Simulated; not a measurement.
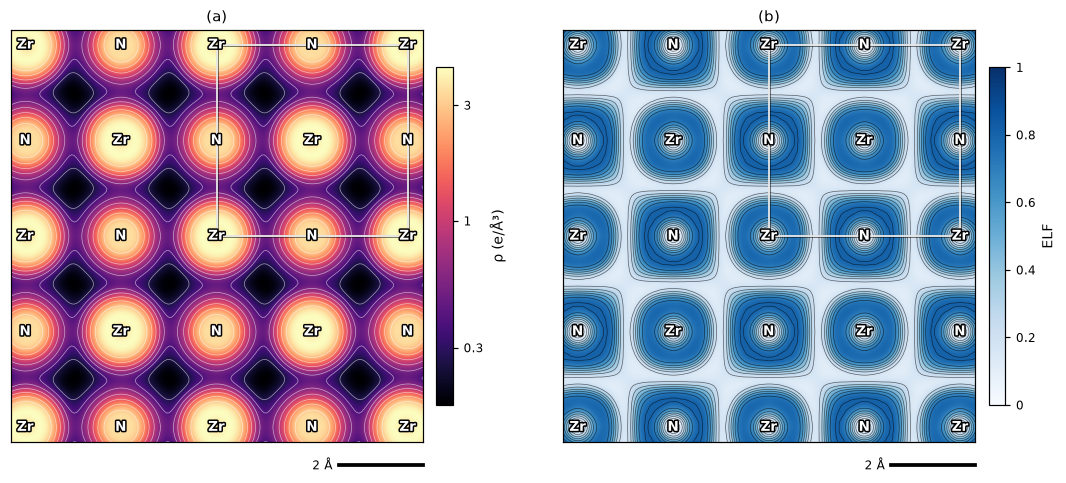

The picture shows: ZrN. (a) valence pseudo-density; (b) ELF on the (100) plane of the conventional cell.

Space group Fm-3m; PAW files of the earlier set (soft_1).

The calculation used DFT PBEsol, scalar-relativistic, plane waves, PAW.

The density is the valence pseudo-density of a PAW calculation; it isn't the true density close to the nuclei.

> Read the bonding off the picture.

The plane passes through Zr and N nuclei. Zr–N (2.28 Å): the density is about 0.47 e/Å³ at the midpoint; the ELF peaks at about 0.80 in the valence shell of N, 0.7 Å from its nucleus, and drops to about 0.15 between the two atoms; no shared electron pair shows on this line. Zr–Zr (3.22 Å): the density is about 0.17 e/Å³ at the midpoint; the ELF is about 0.15 at the midpoint; no localised pair shows between them. Between the atoms the lowest density in this plane is 0.17 e/Å³. The features right at Zr lie inside the PAW spheres, where the map follows smoothed inner orbitals and isn't to be read closely.

Run time: the PBEsol single point behind this (4 atoms in its input) took 16 s of wall time on 2 threads of Arm Neoverse N1, with a peak memory of 0.48 GiB. The host was shared, so the time is rough. The program was a development build.
